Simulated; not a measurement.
# Ag: substituted relatives

Aim: put other elements on the sites of Ag (Ag → Li; Ag → K), relax each crystal within the symmetry of the start, and see how size, gap and stability follow.

Computed with an electronic-structure code (DFT PBE, scalar-relativistic, plane waves, PAW, unless a step's input says otherwise).

2 further runs of the same task are left out: 2 set aside as unsound or not needed.

### 1 Starting point

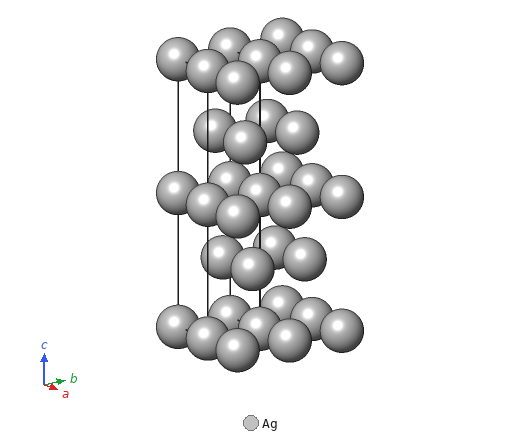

The starting structure, seen slightly off an axis (silver light grey). 2×2×1 cells are drawn. Atoms on the faces are drawn again on the opposite ones.

Structure file:

```
Ag
1.0
     2.93427    0.00000    0.00000
    -1.46713    2.54115    0.00000
     0.00000    0.00000    9.58260
Ag
4
Direct
  0.00000 0.00000 0.00000
  0.00000 0.00000 0.50000
  0.33333 0.66667 0.25000
  0.66667 0.33333 0.75000
```

It goes back to an entry of the Materials Project, which need not be the stable form.

This cell was relaxed beforehand with the same method: volume 17.86 Å³/atom, gap on the mesh none (metal).

### 2 Ag → Li: the starting cell

The start of Li: fractional positions of relaxed Ag, cell scaled by 0.919, a guess from tabulated radii.

### 3 Quick check of gap, pressure and forces (Li)

File input.yaml:

```yaml
crystal:
  lattice:
    - [2.6970797835, 0.0, 0.0]
    - [-1.3485398917, 2.3357396086, 0.0]
    - [0.0, 0.0, 8.8080026918]
  atoms:
    - { symbol: Li, position: [0.0, 0.0, 0.0] }
    - { symbol: Li, position: [0.0, 0.0, 0.5] }
    - { symbol: Li, position: [0.3333333333, 0.6666666667, 0.25] }
    - { symbol: Li, position: [0.6666666667, 0.3333333333, 0.75] }
basis:
  ecutwfc: 420
kpoints:
  mp_grid: { grid: [6, 6, 2] }
hamiltonian:
  xc: pbe
scf:
  occupations: { method: gaussian, width: 0.1 }
output:
  forces: true
  stress: true
  eigenvalues: true
```

Started as:

```console
> dft run input.yaml --threads 1 --pin off --max-ram 2560MiB --backend cpu --events-out ev --progress --plain --runs-dir out
```

What it wrote, cut to the lines that bear on the results:

```text
[...]
SCF converged after 6 iterations
Free energy (F): -818.158499 eV
[...]
E sigma→0 (E₀):  -818.151295 eV
Entropy (-TS):   -0.014409 eV (-3.602 meV/atom)
Fermi energy:    2.298679 eV
[...]
--- Forces (eV/Å), atoms counted from 1 ---
  atom   1  Li    -0.00000000     0.00000000    -0.00000000
  atom   2  Li    -0.00000000    -0.00000000     0.00000000
  atom   3  Li     0.00000000    -0.00000000     0.00000000
  atom   4  Li    -0.00000000     0.00000000     0.00000000
[...]
--- Stress (GPa, compression-positive) ---
       10.520783       0.000000       0.000000
        0.000000      10.520783       0.000000
        0.000000       0.000000       8.482375
  P = ⅓ Tr σ = 9.8413 GPa (98.413 kbar)
--- Band table (eV; the first three rows and the last of 14) ---
  k-point 0: bands = ["-43.4945", "-43.4572", "-43.4568", "-43.4193", "-1.5306", "-0.2998", "-0.2977", "2.2550", "6.8672", "12.8726"]
[...]
```

Wall time 0.7 s (1 thread of AMD EPYC 7R43 (Zen 3), shared host); peak memory 0.31 GiB.

The probe gives pressure 9.8 GPa, largest force 0.00 eV/Å, gap on this mesh none (metal). Stress or forces are large, so a loose relaxation on a coarse mesh comes first.

### 4 A loose first relaxation (Li)

Edit input.yaml of step 3 so:

```diff
@@ -13,3 +13,3 @@
 kpoints:
-  mp_grid: { grid: [6, 6, 2] }
+  mp_grid: { grid: [12, 12, 2] }
 hamiltonian:
@@ -22 +22,6 @@
   eigenvalues: true
+relax:
+  adjacent_minimum: "off"
+  f_tol: 0.05
+  max_steps: 60
+  cell: { stress_tol: 0.5 }
```

Started as:

```console
> dft run input.yaml --threads 1 --pin off --max-ram 2560MiB --backend cpu --events-out ev --progress --plain --runs-dir out
```

What it wrote:

```text
Warning: RAYON_NUM_THREADS=1 ignored (pool sized by the plan → 1); use --threads N
Engine: dft, x86_64-unknown-linux-gnu
Pseudopotentials: kind: paw
Pseudopotential: Li, paw, valence charge 3, recommended cutoff 420 eV (normal), Li.paw
Functional definition: PBE
  parameter kappa = 0.804
  parameter beta = 0.06672455060314922
  exchange = pbe_x(kappa = kappa, mu = beta*pi^2/3)
  correlation = pbe_c(beta = beta)
Crystal: 4 atoms, lattice volume = 55.488 Å³
Basis set: ecut = 420 eV, 1091 PW (Γ), exchange–correlation on 40×40×120 points (8 copies of the dense FFT grid, shifted against one another)
Bands: 10, of which v1, the nominal top of the filled ones, is band 6 counted from 1 (5 counted from 0)
Symmetry: 24 space group operations
Space group: P63/mmc (ITA 194), of the structure as read, at distance tolerance 3.8e-5 Å
k-points: 38 of 288
Non-local potential: Li, projectors of the file, l = 0: 3, l = 1: 2, l = 2: 1
PAW form: soft (Blöchl's): semilocal exchange-correlation on the pseudo side does not see the compensation charge
PAW one-centre angular grid: Li, 110 points (default); XC on 64 Gauss nodes
Initial density: superposition of atomic densities (neutral atoms: chi_scale 0, normalization atom), corrected by the library's trained network
Initial wavefunctions: pseudopotential atomic-orbital guess
Functional: x = pbe(κ = 0.804, μ = 0.2195149727645171), c = pbe(β = 0.06672455060314922)
SCF iter   1: F=—  HF=-818.167681 eV  |F-HF|=—  |Δ(HF+E_count)|=         —  Δρ=5.62e-4  dr2=2.21e-4  ethr=1.77e-3  ⟨swp⟩=4.1  Hψ=2032  notcnv=0
preconditioner: auto → none  [metal: Δε(μ)=0.074 eV  Ē_g=5.052 eV  σ=0.100 eV  W_gap=0.40  n_scr=4 (ndim 8)  ℏωp=10.0 eV  f_vac=0.000  D(μ)=2.23/eV (n_scr^D=12)  sad-step TF]
SCF iter   2: F=—  HF=-818.167595 eV  |F-HF|=—  |Δ(HF+E_count)|=   8.65e-5  Δρ=3.54e-4  dr2=9.42e-5  ethr=1.84e-6  ⟨swp⟩=1.6  Hψ=727  notcnv=0
SCF iter   3: F=—  HF=-818.167645 eV  |F-HF|=—  |Δ(HF+E_count)|=   5.04e-5  Δρ=3.31e-5  dr2=8.22e-7  ethr=7.85e-7  ⟨swp⟩=1.4  Hψ=384  notcnv=0
SCF iter   4: F=—  HF=-818.167646 eV  |F-HF|=—  |Δ(HF+E_count)|=   4.17e-7  Δρ=1.23e-5  dr2=2.61e-7  ethr=6.85e-9  ⟨swp⟩=1.7  Hψ=407  notcnv=0
iter 5 did not close the SCF: its close was put off for the readings that it lacked (scf_convergence_deferred on its scf_iter line)
SCF iter   5: F=-818.167646 eV  HF=-818.167646 eV  |F-HF|=6.17e-9  |Δ(HF+E_count)|=   4.62e-8  Δρ=2.33e-6  dr2=2.57e-9  ethr=2.18e-9  ⟨swp⟩=1.7  Hψ=405  notcnv=0
SCF iter   6: F=-818.167646 eV  HF=-818.167646 eV  |F-HF|=1.74e-11  |Δ(HF+E_count)|=   7.05e-9  Δρ=1.17e-7  dr2=2.92e-12  ethr=2.14e-11  ⟨swp⟩=1.9  Hψ=1154  notcnv=0
SCF 1 converged in 6 iterations: F = -818.167646 eV  dr2 = 2.92e-12
relax step   1: F+E_penalty+E_count = -818.16764557 eV  Δ(F+E_penalty+E_count) = +0.000e0 eV  max|allowed force component| = 3.123e-17 eV/Å  Δτ_max = 0.0000 Å  P = +9.873 GPa  Ω = 55.488 Å³  (6 SCF iters, dr2 threshold 1.00e-7 eV, accepted)
Crystal: 4 atoms, lattice volume = 63.780 Å³
Basis set: ecut = 420 eV, 1255 PW (Γ), exchange–correlation on 40×40×120 points (8 copies of the dense FFT grid, shifted against one another)
Initial density: handed on by an earlier stage of this run
Initial wavefunctions: those handed on with the density
iter 1 solved again at ethr=1.63e-5 eV; its pass at ethr=3.10e-3 eV (dr2=1.95e-3 eV) is discarded
SCF iter   1: F=—  HF=-818.542390 eV  |F-HF|=—  |Δ(HF+E_count)|=         —  Δρ=1.65e-3  dr2=1.97e-3  ethr=1.63e-5  ⟨swp⟩=2.1  Hψ=3172  notcnv=0
preconditioner: auto → none  [metal: Δε(μ)=0.042 eV  Ē_g=4.691 eV  σ=0.100 eV  W_gap=0.23  n_scr=6 (ndim 8)  ℏωp=9.3 eV  f_vac=0.000  D(μ)=2.01/eV (n_scr^D=6)]
SCF iter   2: F=—  HF=-818.540789 eV  |F-HF|=—  |Δ(HF+E_count)|=   1.60e-3  Δρ=8.40e-4  dr2=4.93e-4  ethr=1.63e-5  ⟨swp⟩=1.0  Hψ=380  notcnv=0
SCF iter   3: F=—  HF=-818.540307 eV  |F-HF|=—  |Δ(HF+E_count)|=   4.82e-4  Δρ=5.19e-5  dr2=1.68e-6  ethr=4.11e-6  ⟨swp⟩=2.1  Hψ=593  notcnv=0
SCF iter   4: F=—  HF=-818.540354 eV  |F-HF|=—  |Δ(HF+E_count)|=   4.77e-5  Δρ=1.71e-5  dr2=2.97e-7  ethr=3.33e-9  ⟨swp⟩=5.1  Hψ=1870  notcnv=0
SCF iter   5: F=-818.540354 eV  HF=-818.540354 eV  |F-HF|=2.22e-8  |Δ(HF+E_count)|=   7.86e-8  Δρ=5.06e-6  dr2=3.41e-8  ethr=2.47e-9  ⟨swp⟩=2.3  Hψ=1157  notcnv=0
SCF 2 converged in 5 iterations: F = -818.540354 eV  dr2 = 3.41e-8
relax step   2: F+E_penalty+E_count = -818.54035423 eV  Δ(F+E_penalty+E_count) = -3.727e-1 eV  max|allowed force component| = 2.544e-17 eV/Å  Δτ_max = 0.0000 Å  P = +4.946 GPa  Ω = 63.780 Å³  energy of the carried Pulay correction = -1.617e-4 eV  (5 SCF iters, dr2 threshold 4.00e-7 eV, accepted)
Crystal: 4 atoms, lattice volume = 72.831 Å³
Basis set: ecut = 420 eV, 1389 PW (Γ), exchange–correlation on 40×40×120 points (8 copies of the dense FFT grid, shifted against one another)
iter 1 solved again at ethr=1.03e-5 eV; its pass at ethr=3.10e-3 eV (dr2=1.24e-3 eV) is discarded
SCF iter   1: F=—  HF=-818.723433 eV  |F-HF|=—  |Δ(HF+E_count)|=         —  Δρ=1.19e-3  dr2=1.25e-3  ethr=1.03e-5  ⟨swp⟩=1.1  Hψ=3359  notcnv=0
preconditioner: auto → none  [metal: Δε(μ)=0.056 eV  Ē_g=4.361 eV  σ=0.100 eV  W_gap=0.30  n_scr=6 (ndim 8)  ℏωp=8.7 eV  f_vac=0.000  D(μ)=1.91/eV (n_scr^D=6)]
SCF iter   2: F=—  HF=-818.722123 eV  |F-HF|=—  |Δ(HF+E_count)|=   1.31e-3  Δρ=6.00e-4  dr2=3.14e-4  ethr=1.03e-5  ⟨swp⟩=1.0  Hψ=380  notcnv=0
SCF iter   3: F=—  HF=-818.721771 eV  |F-HF|=—  |Δ(HF+E_count)|=   3.52e-4  Δρ=3.93e-5  dr2=4.87e-7  ethr=2.61e-6  ⟨swp⟩=2.6  Hψ=641  notcnv=0
SCF iter   4: F=-818.721771 eV  HF=-818.721771 eV  |F-HF|=7.67e-8  |Δ(HF+E_count)|=   2.50e-7  Δρ=6.64e-6  dr2=1.01e-7  ethr=3.33e-9  ⟨swp⟩=5.2  Hψ=1786  notcnv=0
SCF 3 converged in 4 iterations: F = -818.721771 eV  dr2 = 1.01e-7
relax step   3: F+E_penalty+E_count = -818.72177099 eV  Δ(F+E_penalty+E_count) = -1.814e-1 eV  max|allowed force component| = 6.361e-18 eV/Å  Δτ_max = 0.0000 Å  P = +1.747 GPa  Ω = 72.831 Å³  energy of the carried Pulay correction = -3.146e-4 eV  (4 SCF iters, dr2 threshold 4.00e-7 eV, accepted)
Crystal: 4 atoms, lattice volume = 78.933 Å³
Basis set: ecut = 420 eV, 1557 PW (Γ), exchange–correlation on 40×40×120 points (8 copies of the dense FFT grid, shifted against one another)
iter 1 solved again at ethr=2.52e-6 eV; its pass at ethr=3.10e-3 eV (dr2=3.02e-4 eV) is discarded
SCF iter   1: F=—  HF=-818.760251 eV  |F-HF|=—  |Δ(HF+E_count)|=         —  Δρ=5.61e-4  dr2=3.13e-4  ethr=2.52e-6  ⟨swp⟩=2.1  Hψ=3529  notcnv=0
preconditioner: auto → none  [metal: Δε(μ)=0.086 eV  Ē_g=4.168 eV  σ=0.100 eV  W_gap=0.43  n_scr=6 (ndim 8)  ℏωp=8.4 eV  f_vac=0.000  D(μ)=1.86/eV (n_scr^D=6)]
SCF iter   2: F=—  HF=-818.759844 eV  |F-HF|=—  |Δ(HF+E_count)|=   4.07e-4  Δρ=2.81e-4  dr2=7.80e-5  ethr=2.52e-6  ⟨swp⟩=1.0  Hψ=380  notcnv=0
SCF iter   3: F=—  HF=-818.759709 eV  |F-HF|=—  |Δ(HF+E_count)|=   1.35e-4  Δρ=2.29e-5  dr2=1.78e-7  ethr=3.33e-9  ⟨swp⟩=4.1  Hψ=2169  notcnv=0
SCF iter   4: F=-818.759709 eV  HF=-818.759709 eV  |F-HF|=4.42e-8  |Δ(HF+E_count)|=   2.85e-8  Δρ=3.96e-6  dr2=6.20e-8  ethr=1.48e-9  ⟨swp⟩=2.9  Hψ=1474  notcnv=0
SCF 4 converged in 4 iterations: F = -818.759709 eV  dr2 = 6.20e-8
relax step   4: F+E_penalty+E_count = -818.75970901 eV  Δ(F+E_penalty+E_count) = -3.794e-2 eV  max|allowed force component| = 1.532e-17 eV/Å  Δτ_max = 0.0000 Å  P = +0.323 GPa  Ω = 78.933 Å³  energy of the carried Pulay correction = -4.062e-4 eV  (4 SCF iters, dr2 threshold 4.00e-7 eV, accepted)
Basis set: ecut = 420 eV, 1557 PW (Γ), exchange–correlation on 48×48×144 points (8 copies of the dense FFT grid, shifted against one another)
Initial wavefunctions: pseudopotential atomic-orbital guess (no wavefunctions were taken with the density)
iter 1 solved again at ethr=1.66e-7 eV; its pass at ethr=3.10e-3 eV (dr2=1.99e-5 eV) is discarded
SCF iter   1: F=—  HF=-818.756781 eV  |F-HF|=—  |Δ(HF+E_count)|=         —  Δρ=9.91e-4  dr2=2.02e-5  ethr=1.66e-7  ⟨swp⟩=2.0  Hψ=2945  notcnv=0
preconditioner: auto → none  [metal: Δε(μ)=0.087 eV  Ē_g=4.167 eV  σ=0.100 eV  W_gap=0.43  n_scr=6 (ndim 8)  ℏωp=8.4 eV  f_vac=0.000  D(μ)=1.86/eV (n_scr^D=6)]
SCF iter   2: F=—  HF=-818.760685 eV  |F-HF|=—  |Δ(HF+E_count)|=   3.90e-3  Δρ=4.95e-4  dr2=4.93e-6  ethr=1.66e-7  ⟨swp⟩=2.0  Hψ=613  notcnv=0
SCF iter   3: F=—  HF=-818.761790 eV  |F-HF|=—  |Δ(HF+E_count)|=   1.11e-3  Δρ=4.70e-5  dr2=1.44e-7  ethr=4.11e-8  ⟨swp⟩=2.0  Hψ=618  notcnv=0
SCF iter   4: F=—  HF=-818.761799 eV  |F-HF|=—  |Δ(HF+E_count)|=   8.77e-6  Δρ=5.39e-6  dr2=7.24e-8  ethr=1.20e-9  ⟨swp⟩=2.1  Hψ=607  notcnv=0
SCF iter   5: F=-818.761799 eV  HF=-818.761799 eV  |F-HF|=1.90e-9  |Δ(HF+E_count)|=   2.61e-8  Δρ=1.24e-6  dr2=5.09e-10  ethr=3.33e-11  ⟨swp⟩=2.3  Hψ=1216  notcnv=0
SCF 5 converged in 5 iterations: F = -818.761799 eV  dr2 = 5.09e-10
relax step   5: F+E_penalty+E_count = -818.76179903 eV  Δ(F+E_penalty+E_count) = -2.090e-3 eV  max|allowed force component| = 1.330e-17 eV/Å  Δτ_max = 0.0000 Å  P = +0.381 GPa  Ω = 78.933 Å³  stress off target by 3.83e-1 GPa  SCF on the basis re-selected at this cell (its energy is not comparable with the rows above)  (5 SCF iters)
basis re-selected at this cell: Δ(F+E_penalty+E_count) = -2.090e-3 eV, ΔP = +0.058 GPa vs the last step (what re-selecting the basis moved, of the pressure what is left beyond the Pulay correction that the steps carried, after the strain that the cell walked since its last selection, with what the two solves' SCF thresholds leave and, on support functions, any second-order correction that the steps lacked; it is no measure of the basis error at this ecutwfc). The dense FFT grid was sized anew with the basis: this SCF ran on 24×24×72 points, the steps before it on 20×20×60, so part of this shift can come from that change (see relax.cell in the input reference). This SCF's stress stands 3.83e-1 GPa from its target on what of the cell is left free (relax.cell.stress_tol is 5.00e-1 GPa) and its largest allowed force component is 1.33e-17 eV/Å (relax.f_tol is 5.00e-2 eV/Å): within both
SCF converged after 5 iterations
Free energy (F): -818.761799 eV
Harris-Foulkes:  -818.761799 eV  (|F-HF|=1.90e-9)
Internal energy: -818.752473 eV  (E = F + TS)
E sigma→0 (E₀):  -818.757136 eV
Entropy (-TS):   -0.009326 eV (-2.332 meV/atom)
Fermi energy:    1.018549 eV
--- Per-component energies (eV) ---
  E_band       = -363.888433
  E_kinetic    = 85.170407
  E_local      = -525.412091  (includes V_loc(G=0)·N_el)
  E_nonlocal   = -132.923309
  E_hartree    = 155.934915
  E_xc         = -40.439125
  E_vxc        = -52.062014  (∫ρ·V_xc dr)
  E_paw        = -84.059116  (= ΣΔE_a)
  E_vpaw       = -50.531240  (= ΣTr[D̂ρ^β])
  E_aug_tail   = 0.000048  (compensation charges beyond the density's cutoff)
  E_ewald      = -277.024201
  E_smearing   = -0.009326  (= −TS)
  E_closure    = 0.000000  (closes the sum)
  Σ components = -818.761799   (vs F -818.761799, Δ=0.00e0)
--- Forces (eV/Å), atoms counted from 1 ---
  atom   1  Li    -0.00000000    -0.00000000     0.00000000
  atom   2  Li    -0.00000000     0.00000000     0.00000000
  atom   3  Li    -0.00000000     0.00000000    -0.00000000
  atom   4  Li     0.00000000    -0.00000000     0.00000000
  max |Σ_I F_I| component: 2.31e-18 eV/Å
--- Stress (GPa, compression-positive) ---
        0.379555      -0.000000       0.000000
       -0.000000       0.379555       0.000000
        0.000000       0.000000       0.383001
  P = ⅓ Tr σ = 0.3807 GPa (3.807 kbar)
--- Band table (eV; the first three rows and the last of 38) ---
  k-point 0: bands = ["-45.3576", "-45.3473", "-45.3473", "-45.3370", "-2.4989", "-1.3605", "-1.3596", "1.1244", "4.1639", "9.3464"]
  k-point 1: bands = ["-45.3546", "-45.3546", "-45.3400", "-45.3400", "-2.2135", "-2.2135", "0.0027", "0.0027", "5.9724", "5.9724"]
  k-point 2: bands = ["-45.3564", "-45.3464", "-45.3464", "-45.3364", "-2.3878", "-1.2459", "-1.2449", "1.2721", "4.2040", "9.3888"]
  k-point 37: bands = ["-45.3328", "-45.3328", "-45.3328", "-45.3328", "2.6555", "2.6555", "3.3192", "3.3192", "3.5985", "3.5985"]
--- Relaxed structure (4 steps of the walk, 4 accepted, 1 SCFs on fresh bases) ---
  F+E_penalty+E_count = -818.76179903 eV   max|allowed force component| = 1.330e-17 eV/Å   (the final SCF, on the basis selected at the relaxed cell)
  cell:  # Å, volume = 78.9335 Å³
    - [3.0405983010491004, -3.254442814420266e-11, 0.0]
    - [-1.5202991504963659, 2.633235371428597, 0.0]
    - [0.0, 0.0, 9.858537104657781]
  atoms:
    - { symbol: Li, position: [1.4602130577956884e-33, -7.300687375890428e-36, -1.824809398072374e-36] }
    - { symbol: Li, position: [1.3256161608120763e-33, -6.227056893190552e-35, 0.5000000000000001] }
    - { symbol: Li, position: [0.33333333333333326, 0.6666666666666666, 0.25000000000000006] }
    - { symbol: Li, position: [0.6666666666666667, 0.33333333333333337, 0.7500000000000001] }
```

Run time: 7.3 s. Hardware: 1 thread of AMD EPYC 7R43 (Zen 3), shared host; peak memory 0.38 GiB.

Relaxation path:

| step | E - E(step 1) (eV/cell) | largest force component (eV/Å) | pressure (GPa) | volume (Å³) |
| --- | --- | --- | --- | --- |
| 1 | 0.0000 | 0.0000 | 9.87 | 55.49 |
| 2 | -0.3727 | 0.0000 | 4.95 | 63.78 |
| 3 | -0.5541 | 0.0000 | 1.75 | 72.83 |
| 4 | -0.5921 | 0.0000 | 0.32 | 78.93 |
| 5 | -0.5942 | 0.0000 | 0.38 | 78.93 |

Step 1 is the start. Step 5 repeats the geometry before it on a plane-wave basis chosen anew for that cell, so its energy need not be comparable with the rows above.

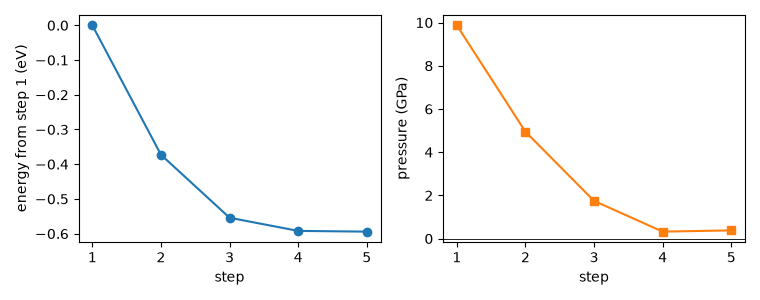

Energy and pressure along the relaxation.

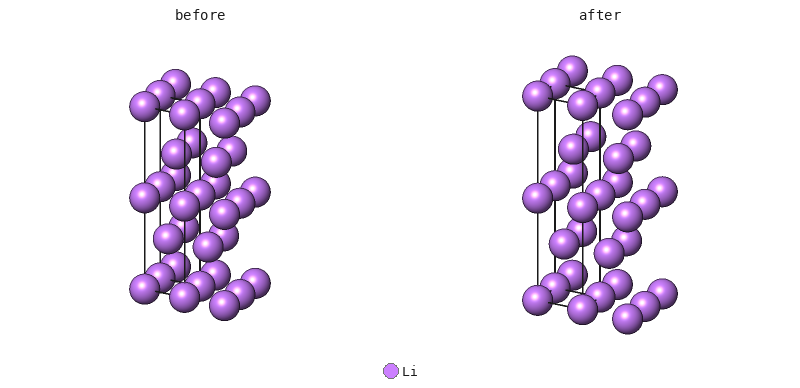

The structure before (left) and after (right) the relaxation, drawn at the same scale.

|  | before | after | change |
| --- | --- | --- | --- |
| a (Å) | 2.697 | 3.041 | +12.7 % |
| b (Å) | 2.697 | 3.041 | +12.7 % |
| c (Å) | 8.808 | 9.859 | +11.9 % |
| volume (Å³/atom) | 13.87 | 19.73 | +42.3 % |
| shortest distance (Å) | 2.697 | 3.026 | +12.2 % |
| space group (0.01 Å) | P6_3/mmc | P6_3/mmc | same |

Forces and stress were held to the start's 24 operations: a distortion of lower symmetry was not tested.

[end of part 1 of 4]
